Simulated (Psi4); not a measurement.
**C2H4F2 (1,1-difluoroethane): TPSS/6-311+G(d,p)**

Aim: the energy change on altering one bond length of C2H4F2 (1,1-difluoroethane) at TPSS/6-311+G**, from 2 runs. 

Program for the calculation: Psi4 1.11.

**Measured values to compare with.**

From NIST CCCBDB, for the gas: dipole moment 2.27 D.

The runs below are set against these values where they give the same quantity.

**1. The structure to begin with**

C2H4F2: 8 atoms, total charge 0, spin state singlet. As SMILES, `CC(F)F`. Geometry: relaxed at PBE0-D4/def2-TZVP.

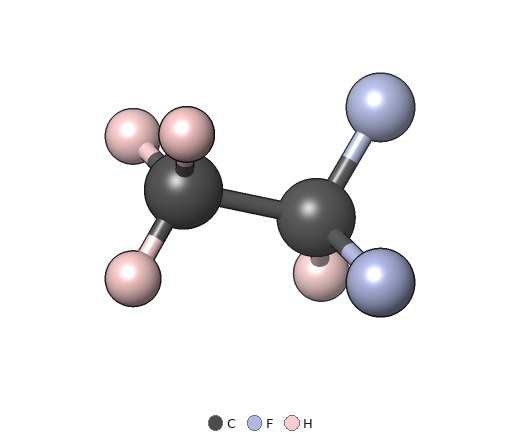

Viewed from a chosen angle; carbon dark grey, fluorine light blue, hydrogen pink.

**2. The energy at TPSS/6-311+G(d,p)**

File c2h4f2.xyz:

```xyz
8
C2H4F2
C      0.003300     0.777600     0.023300
C     -0.052000    -0.718200    -0.008200
F      0.925500    -1.243400     0.779100
F      0.168200    -1.172100    -1.271900
H      0.981400     1.111900    -0.325400
H     -0.157200     1.132800     1.041800
H     -0.771000     1.190600    -0.624000
H     -1.006100    -1.136400     0.329500
```

File job.py:

```python
import psi4

psi4.set_memory('1600 MB')
psi4.set_num_threads(1)
psi4.core.set_output_file('run.log', False)

with open('c2h4f2.xyz') as f:
    atoms = ''.join(f.readlines()[2:])
molecule = psi4.geometry('0 1\n' + atoms + 'symmetry c1')

psi4.set_options({
    'reference': 'rks',
    'puream': True,
    'e_convergence': 1e-09,
    'd_convergence': 1e-08,
    'scf_type': 'pk',
    'dft_radial_points': 99,
    'dft_spherical_points': 590,
})

e, wfn = psi4.energy("tpss/6-311+G**", molecule=molecule, return_wfn=True)
print(f'tpss/6-311+G** energy: {e:.10f} Eh')
```

Run with:

```console
$ python job.py
```

run.log:

```text
[...]
  Running in c1 symmetry.
[...]
  Nuclear repulsion =  132.710581920423635
[...]
  Multiplicity = 1
[...]
  Nalpha       = 17
  Nbeta        = 17
[...]
    Number of basis functions: 112
[...]
   @RKS iter   1:  -278.11350534548978   -1.50715e-01   7.34998e-03 DIIS/ADIIS
[...]
   @RKS iter  12:  -278.42469847793660   -4.14957e-12   3.41017e-09 DIIS
[...]
    Orbital Energies [Eh]
    ---------------------
    Doubly Occupied:
       1A    -24.412782     2A    -24.412748     3A    -10.145302
       4A    -10.000966     5A     -1.180527     6A     -1.122893
       7A     -0.726625     8A     -0.602781     9A     -0.508226
      10A     -0.498999    11A     -0.458955    12A     -0.394556
      13A     -0.381731    14A     -0.360900    15A     -0.357503
      16A     -0.341017    17A     -0.298726
[...]
  @RKS Final Energy:  -278.42469847793660
   => Energetics <=
    Nuclear Repulsion Energy =            132.7105819204236354
    One-Electron Energy =                -647.0424170049886925
    Two-Electron Energy =                 269.2530687876885622
    DFT Exchange-Correlation Energy =     -33.3459321810601850
    Empirical Dispersion Energy =           0.0000000000000000
    VV10 Nonlocal Energy =                  0.0000000000000000
    Total Energy =                       -278.4246984779366016
[...]
 Multipole Moments:
 ------------------------------------------------------------------------------------
     Multipole            Electronic (a.u.)      Nuclear  (a.u.)        Total (a.u.)
 ------------------------------------------------------------------------------------
 L = 1.  Multiply by 2.5417464519 to convert [e a0] to [Debye]
 Dipole X            :          1.8844654           -2.4677971           -0.5833317
 Dipole Y            :         -4.9843852            5.6432636            0.6588784
 Dipole Z            :         -0.8690053            1.1074789            0.2384736
 Magnitude           :                                                    0.9117380
[...]
```

Standard output:

```text
tpss/6-311+G** energy: -278.4246984779 Eh
```

It took 53 s on 1 thread of Intel Xeon Platinum 8488C (Sapphire Rapids), shared host; peak memory 0.65 GiB.

**3. The distorted shape at the same level**

File job.py:

```python
import psi4

psi4.set_memory(1600000000)
psi4.set_num_threads(1)
psi4.core.set_output_file('psi4.out', False)

molecule = psi4.geometry("""
C      0.90765247     1.86455875    -0.27502318
C      0.80315061    -0.96209359    -0.33454955
F      2.65035790    -1.95457775     1.15323182
F      1.21926830    -1.81984027    -2.72259646
H      2.75599359     2.49629420    -0.93397068
H      0.60435142     2.53578947     1.64966288
H     -0.55556247     2.64501564    -1.49824290
H     -1.90125345    -2.14748477     0.62266476
units bohr
symmetry c1
no_reorient
no_com
""")

options = {'basis': '6-311+G**', 'puream': True, 'e_convergence': 1e-09, 'd_convergence': 1e-08, 'scf_type': 'pk', 'dft_radial_points': 99, 'dft_spherical_points': 590}
psi4.set_options(options)

e, wfn = psi4.energy('tpss', molecule=molecule, return_wfn=True)
psi4.oeprop(wfn, 'LOWDIN_CHARGES', 'MULLIKEN_CHARGES', 'MAYER_INDICES')
print('E =', round(e, 9))
```

Run with:

```console
$ python job.py
```

psi4.out:

```text
[...]
  Running in c1 symmetry.
[...]
  Nuclear repulsion =  130.551355060194879
[...]
  Multiplicity = 1
[...]
  Nalpha       = 17
  Nbeta        = 17
[...]
    Number of basis functions: 112
[...]
   @RKS iter   1:  -278.01403529471509   -1.78001e-01   7.59124e-03 ADIIS/DIIS
[...]
   @RKS iter  13:  -278.35664790073758   -3.97904e-13   1.27394e-09 DIIS
[...]
    Orbital Energies [Eh]
    ---------------------
    Doubly Occupied:
       1A    -24.429772     2A    -24.429735     3A    -10.183274
       4A    -10.010859     5A     -1.193011     6A     -1.136207
       7A     -0.729005     8A     -0.594852     9A     -0.511091
      10A     -0.477051    11A     -0.468664    12A     -0.402313
      13A     -0.389676    14A     -0.372041    15A     -0.355439
      16A     -0.352420    17A     -0.276163
[...]
  @RKS Final Energy:  -278.35664790073758
   => Energetics <=
    Nuclear Repulsion Energy =            130.5513550601948793
    One-Electron Energy =                -642.4768897476415077
    Two-Electron Energy =                 266.7641445752122991
    DFT Exchange-Correlation Energy =     -33.1952577885032269
    Empirical Dispersion Energy =           0.0000000000000000
    VV10 Nonlocal Energy =                  0.0000000000000000
    Total Energy =                       -278.3566479007375847
[...]
 Multipole Moments:
 ------------------------------------------------------------------------------------
     Multipole            Electronic (a.u.)      Nuclear  (a.u.)        Total (a.u.)
 ------------------------------------------------------------------------------------
 L = 1.  Multiply by 2.5417464519 to convert [e a0] to [Debye]
 Dipole X            :        -46.2827217           45.9949834           -0.2877383
 Dipole Y            :         23.7997069          -23.0253567            0.7743502
 Dipole Z            :         18.0749599          -17.9416041            0.1333558
 Magnitude           :                                                    0.8367768
[...]
  Mulliken Charges: (a.u.)
   Center  Symbol    Alpha    Beta     Spin     Total
       1     C     3.21155  3.21155  0.00000 -0.42310
       2     C     3.02874  3.02874  0.00000 -0.05749
       3     F     4.53338  4.53338  0.00000 -0.06676
       4     F     4.53343  4.53343  0.00000 -0.06685
       5     H     0.41084  0.41084  0.00000  0.17831
       6     H     0.41013  0.41013  0.00000  0.17973
       7     H     0.41013  0.41013  0.00000  0.17975
       8     H     0.46179  0.46179  0.00000  0.07641
   Total alpha = 17.00000, Total beta = 17.00000, Total charge =  0.00000
[...]
```

On the terminal:

```text
E = -278.356647901
```

It took 57 s on 1 thread of Intel Xeon Platinum 8488C (Sapphire Rapids), shared host; peak memory 0.66 GiB.

**4. Results**

Level: TPSS/6-311+G**.

```
                                                         quantity          value
                                        first shape: total energy  -278.42470 Eh
                                       first shape: dipole moment         2.32 D
                                         first shape: HOMO energy       -8.13 eV
                                         first shape: LUMO energy       -0.03 eV
                                       first shape: HOMO–LUMO gap        8.10 eV
                                    distorted shape: total energy  -278.35665 Eh
                                   distorted shape: dipole moment         2.13 D
                                     distorted shape: HOMO energy       -7.51 eV
                                     distorted shape: LUMO energy       -1.57 eV
                                   distorted shape: HOMO–LUMO gap        5.94 eV
energy change with the C2–H8 bond stretched from 1.095 to 1.643 Å       1.852 eV
```

**Reading.** With the C2–H8 bond stretched from 1.095 to 1.643 Å the energy rises by 1.85 eV (43 kcal/mol). The first shape isn't relaxed at this level, so the change isn't measured from a minimum. Experiment gives 2.27 D for the dipole moment (NIST CCCBDB), so the computed value is 0.05 D (2.1 %) too high. Mulliken charges (distorted shape) run from -0.42 on C1 to +0.18 on H7; in a basis this large or diffuse they mean little.
